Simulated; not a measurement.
# Single-point calculation of MgZrF6

MgZrF6 (8 atoms in the cell), computed with DFT LDA, scalar-relativistic, plane waves, PAW, no spin polarisation.

The structure derives from a Materials Project entry. Figures and captions count atoms from 1; the log counts them from 0 in places.

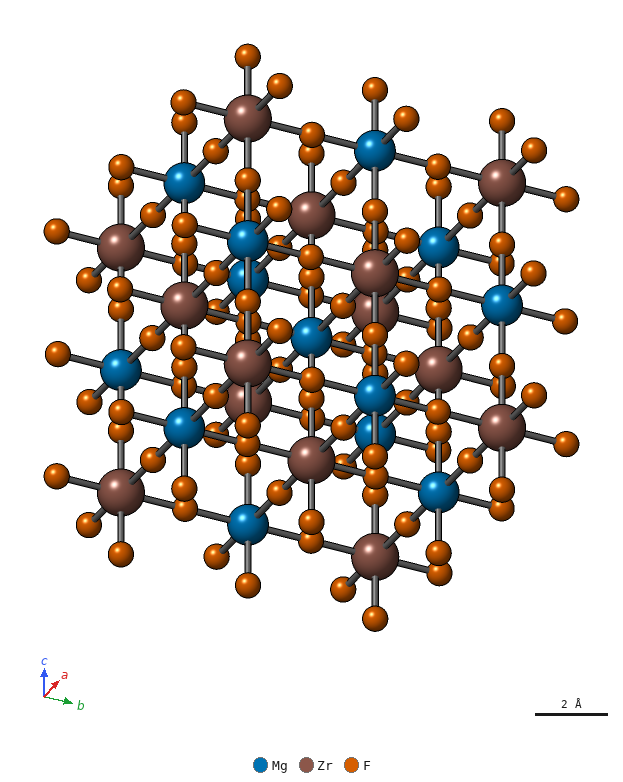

Figure 1. The structure (ball-and-stick view of the cell 4 times as large as that of the calculation, set on its symmetry axes, seen at an oblique angle; bonded neighbours outside the cell are drawn too). Near neighbours in the crystal (not all of them lie inside the picture): Mg has 6 F at 1.98 Å; Zr has 6 F at 2.01 Å; F has 1 Mg at 1.98 Å and 1 Zr at 2.01 Å.

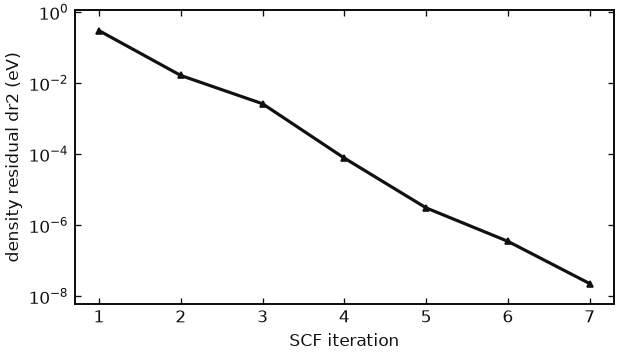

Figure 2. Convergence of the self-consistent field: density residual dr2 against the SCF iteration. The residual falls at every step.

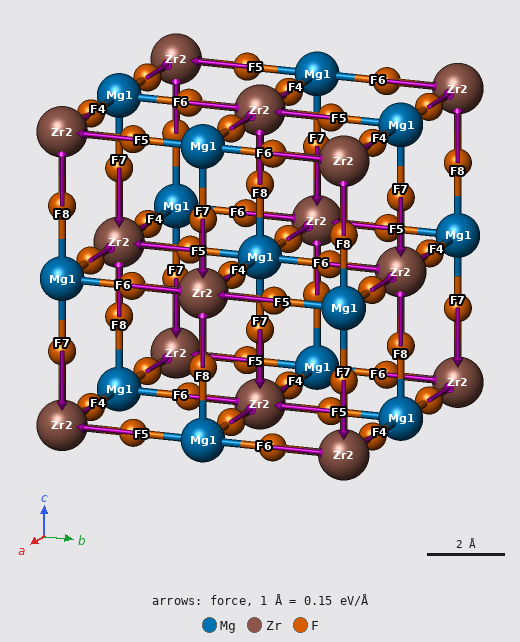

Figure 3. Forces on the atoms as pink arrows (ball-and-stick view of the cell 4 times as large as that of the calculation, set on its symmetry axes, seen slightly off an axis; atoms are numbered from 1 in the order of the input). The largest act on all 6 F atoms (0.24 eV/Å). The geometry is not a stationary point of this energy.

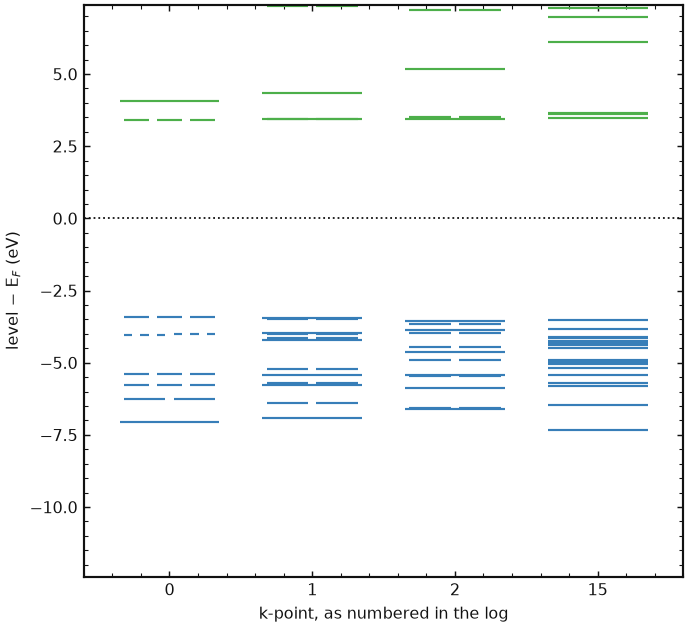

Figure 4. Kohn–Sham levels near the Fermi level (dotted) at the few k-points that the log prints; levels within 0.02 eV of each other stand side by side. Among these points the highest filled and lowest empty levels are 6.82 eV apart, which is the gap on the mesh.

The input and output of the run follow.

### Input
```yaml
crystal:
  lattice:
    - [0.0, 3.98801655, 3.98801655]
    - [3.98801655, 0.0, 3.98801655]
    - [3.98801655, 3.98801655, 0.0]
  atoms:
    - { symbol: Mg, position: [0.5, 0.5, 0.5] }
    - { symbol: Zr, position: [0.0, 0.0, 0.0] }
    - { symbol: F, position: [0.74762308, 0.25237692, 0.25237692] }
    - { symbol: F, position: [0.25237692, 0.74762308, 0.74762308] }
    - { symbol: F, position: [0.25237692, 0.74762308, 0.25237692] }
    - { symbol: F, position: [0.74762308, 0.25237692, 0.74762308] }
    - { symbol: F, position: [0.25237692, 0.25237692, 0.74762308] }
    - { symbol: F, position: [0.74762308, 0.74762308, 0.25237692] }
basis:
  ecutwfc: 420
  fft_grid_basis: typed
kpoints:
  mp_grid: { grid: [6, 6, 6] }
hamiltonian:
  xc: lda
  pseudopotentials: { kind: paw }
scf:
  occupations: { method: gaussian, width: 0.05 }
output:
  forces: true
  stress: true
  eigenvalues: true
  bader: true
  write_density: true
  volumetric_format: npy
  elf: true
```

Command:
```bash
dft run input.yaml --threads 2 --pin off --max-ram 4096MiB --backend cpu --events-out ev --progress --plain --runs-dir out
```

### The program's output
```
Engine: dft, aarch64-unknown-linux-gnu
Pseudopotentials: kind: paw
Pseudopotential: Mg, paw, valence charge 10, recommended cutoff 420 eV (normal), Mg.paw
Pseudopotential: Zr, paw, valence charge 12, recommended cutoff 420 eV (normal), Zr.paw
Pseudopotential: F, paw, valence charge 7, recommended cutoff 420 eV (normal), F.paw
Functional definition: SPW92
  exchange = slater_x
  correlation = pw_c
Crystal: 8 atoms, lattice volume = 126.853 Å³
Basis set: ecut = 420 eV, 2445 PW (Γ)
Bands: 40, of which v1, the nominal top of the filled ones, is band 32 counted from 1 (31 counted from 0)
Symmetry: 48 space group operations
Space group: Fm-3m (ITA 225), of the structure as read, at distance tolerance 5.0e-5 Å
k-points: 16 of 216
Non-local potential: Mg, projectors of the file, l = 0: 3, l = 1: 2, l = 2: 1
Non-local potential: Zr, projectors of the file, l = 0: 3, l = 1: 2, l = 2: 2, l = 3: 2
Non-local potential: F, projectors of the file, l = 0: 2, l = 1: 2, l = 2: 1
PAW form: soft (Blöchl's): semilocal exchange-correlation on the pseudo side does not see the compensation charge
PAW frozen core: Mg, regenerated for the run's functional, and the local potential with it (the file was generated under x = pbe(κ = 0.804, μ = 0.2195149727645171), c = pbe(β = 0.06672455060314922))
PAW frozen core: Zr, regenerated for the run's functional, and the local potential with it (the file was generated under x = pbe(κ = 0.804, μ = 0.2195149727645171), c = pbe(β = 0.06672455060314922))
PAW frozen core: F, regenerated for the run's functional, and the local potential with it (the file was generated under x = pbe(κ = 0.804, μ = 0.2195149727645171), c = pbe(β = 0.06672455060314922))
PAW one-centre angular grid: Mg, 110 points (default); XC on 64 Gauss nodes
PAW one-centre angular grid: Zr, 590 points (default); XC on 64 Gauss nodes
PAW one-centre angular grid: F, 110 points (default); XC on 64 Gauss nodes
Initial density: superposition of atomic densities (neutral atoms: chi_scale 0, normalization atom), corrected by the library's trained network
Initial wavefunctions: pseudopotential atomic-orbital guess
Functional: x = slater, c = lda
SCF iter   1: F=—  HF=-10754.421831 eV  |F-HF|=—  |Δ(HF+E_count)|=         —  Δρ=1.81e-2  dr2=3.00e-1  ethr=1.77e-3  ⟨swp⟩=6.3  Hψ=2554  notcnv=0  defer=1
preconditioner: auto → Resta (q_TF=auto, 2.434 Å⁻¹)  ε∞=3.0  [insulator: Δε(μ)=6.529 eV  Ē_g=17.080 eV  σ=0.050 eV  W_gap=1.00  n_scr=26 (ndim 8)  ℏωp=24.2 eV  f_vac=0.290  D(μ)=0.00/eV (n_scr^D=0)  ε∞_Penn≈3.0]
SCF iter   2: F=—  HF=-10754.340565 eV  |F-HF|=—  |Δ(HF+E_count)|=   8.13e-2  Δρ=5.51e-3  dr2=1.64e-2  ethr=4.69e-4  ⟨swp⟩=2.0  Hψ=1227  notcnv=0  defer=45
SCF iter   3: F=—  HF=-10754.335382 eV  |F-HF|=—  |Δ(HF+E_count)|=   5.18e-3  Δρ=1.83e-3  dr2=2.62e-3  ethr=2.57e-5  ⟨swp⟩=2.0  Hψ=1085  notcnv=0  defer=45
SCF iter   4: F=—  HF=-10754.334484 eV  |F-HF|=—  |Δ(HF+E_count)|=   8.98e-4  Δρ=3.34e-4  dr2=7.73e-5  ethr=4.09e-6  ⟨swp⟩=2.8  Hψ=1160  notcnv=0  defer=45
SCF iter   5: F=—  HF=-10754.334481 eV  |F-HF|=—  |Δ(HF+E_count)|=   3.67e-6  Δρ=3.97e-5  dr2=3.07e-6  ethr=1.21e-7  ⟨swp⟩=1.1  Hψ=628  notcnv=0  defer=45
SCF iter   6: F=—  HF=-10754.334483 eV  |F-HF|=—  |Δ(HF+E_count)|=   2.88e-6  Δρ=1.33e-5  dr2=3.51e-7  ethr=4.79e-9  ⟨swp⟩=2.6  Hψ=1080  notcnv=0  defer=45
SCF iter   7: F=-10754.334484 eV  HF=-10754.334484 eV  |F-HF|=5.21e-8  |Δ(HF+E_count)|=   7.72e-7  Δρ=3.03e-6  dr2=2.27e-8  ethr=1.56e-10  ⟨swp⟩=9.6  Hψ=2653  notcnv=0
SCF 1 converged in 7 iterations: F = -10754.334484 eV  dr2 = 2.27e-8
  greatest PAW one-centre occupation: 1.000 electrons in one spin orbital (limit 2), on the Mg atom at site 0 (counted from 0), in its partial waves of l = 1
SCF converged after 7 iterations
Free energy (F): -10754.334484 eV
Harris-Foulkes:  -10754.334484 eV  (|F-HF|=5.21e-8)
Internal energy: -10754.334484 eV  (E = F + TS)
E sigma→0 (E₀):  -10754.334484 eV
Fermi energy:    2.823623 eV
--- Per-component energies (eV) ---
  E_band       = -920.521335
  E_kinetic    = 1641.206160
  E_local      = -7337.056573  (includes V_loc(G=0)·N_el)
  E_nonlocal   = 628.798557
  E_hartree    = 2745.837344
  E_xc         = -656.590984
  E_vxc        = -832.965361  (∫ρ·V_xc dr)
  E_paw        = -4244.218617  (= ΣΔE_a)
  E_vpaw       = -512.198691  (= ΣTr[D̂ρ^β])
  E_aug_tail   = 0.012076  (compensation charges beyond the density's cutoff)
  E_ewald      = -3533.522839
  E_core_change = 1.200391  (= ΣΔE_core)
  E_smearing   = -0.000000  (= −TS)
  E_closure    = 0.000000  (closes the sum)
  Σ components = -10754.334484   (vs F -10754.334484, Δ=0.00e0)
--- Forces (eV/Å), atoms counted from 1 ---
  atom   1  Mg     0.00000000    -0.00000000    -0.00000000
  atom   2  Zr     0.00000000    -0.00000000    -0.00000000
  atom   3  F     -0.24348883    -0.00000000     0.00000000
  atom   4  F      0.24348883     0.00000000     0.00000000
  atom   5  F      0.00000000    -0.24348883    -0.00000000
  atom   6  F     -0.00000000     0.24348883    -0.00000000
  atom   7  F      0.00000000     0.00000000    -0.24348883
  atom   8  F      0.00000000     0.00000000     0.24348883
  max |Σ_I F_I| component: 1.15e-16 eV/Å
--- Stress (GPa, compression-positive) ---
       -3.597633      -0.000000       0.000000
       -0.000000      -3.597633      -0.000000
        0.000000      -0.000000      -3.597633
  P = ⅓ Tr σ = -3.5976 GPa (-35.976 kbar)
--- Band table (eV; the first three rows and the last of 16) ---
  k-point 0: bands = ["-70.1613", "-46.5004", "-37.6090", "-37.6090", "-37.6090", "-25.1288", "-25.1288", "-25.1288", "-20.3815", "-20.0286", "-20.0286", "-19.2362", "-19.2362", "-19.2362", "-4.2301", "-3.4305", "-3.4305", "-2.9608", "-2.9608", "-2.9608", "-2.5761", "-2.5761", "-2.5761", "-1.2031", "-1.2031", "-1.2031", "-1.1898", "-1.1898", "-1.1898", "-0.5851", "-0.5851", "-0.5851", "6.2323", "6.2323", "6.2323", "6.8750", "10.2671", "10.2671", "10.9895", "13.9146"]
  k-point 1: bands = ["-70.1613", "-46.5004", "-37.6090", "-37.6090", "-37.6090", "-25.1328", "-25.1284", "-25.1284", "-20.3277", "-20.0478", "-20.0478", "-19.2926", "-19.2152", "-19.2152", "-4.1062", "-3.5607", "-3.5607", "-2.9537", "-2.8784", "-2.8784", "-2.6086", "-2.3839", "-2.3839", "-1.3751", "-1.3244", "-1.3244", "-1.1857", "-1.1857", "-1.1645", "-0.6505", "-0.6505", "-0.6294", "6.2496", "6.2728", "6.2728", "7.1782", "10.1938", "10.1938", "10.9901", "12.8733"]
  k-point 2: bands = ["-70.1613", "-46.5004", "-37.6090", "-37.6090", "-37.6090", "-25.1406", "-25.1276", "-25.1276", "-20.1978", "-20.0834", "-20.0834", "-19.4274", "-19.1757", "-19.1757", "-3.7763", "-3.7465", "-3.7465", "-3.0394", "-2.6392", "-2.6392", "-2.5874", "-2.0700", "-2.0700", "-1.8028", "-1.6228", "-1.6228", "-1.1485", "-1.1485", "-1.0575", "-0.8249", "-0.8249", "-0.7452", "6.2795", "6.3520", "6.3520", "7.9946", "10.0599", "10.0599", "10.3349", "12.6263"]
  k-point 15: bands = ["-70.1613", "-46.5004", "-37.6090", "-37.6090", "-37.6090", "-25.1326", "-25.1324", "-25.1315", "-20.2988", "-20.0778", "-20.0255", "-19.2477", "-19.2436", "-19.2414", "-4.5046", "-3.6571", "-2.9989", "-2.8970", "-2.6041", "-2.3539", "-2.2114", "-2.1434", "-2.0659", "-1.6728", "-1.5626", "-1.5077", "-1.4664", "-1.4396", "-1.3219", "-1.2772", "-1.0190", "-0.7021", "6.3120", "6.4282", "6.4845", "8.9248", "9.8017", "10.1232", "10.4637", "10.9342"]
--- Bader charges: 8 sites ---
  site symbol  charge [e]  shift [e]
     0     Mg      1.7713     0.0060
     1     Zr      2.8003     0.0022
     2      F     -0.7619     0.0014
     3      F     -0.7619     0.0014
     4      F     -0.7619     0.0014
     5      F     -0.7619     0.0014
     6      F     -0.7619     0.0014
     7      F     -0.7619     0.0014
  estimated error of the sums over rays = 3.8e-4 e
```

### Key numbers

| quantity | value |
| --- | --- |
| outcome | converged |
| space group (tolerance 0.01 Å) | Fm-3m (225) |
| electrons treated | 64 |
| free energy | −10754.3345 eV |
| Fermi energy | 2.824 eV |
| gap on the k-point mesh | 6.82 eV |
| pressure | −3.60 GPa |
| largest force (length of the vector) | 0.243 eV/Å |
| hardware | 2 threads of Arm Neoverse N1, 98 GiB of memory available, shared host |
| wall time | 38 s (CPU time 75 s) |
| peak memory | 0.41 GiB |
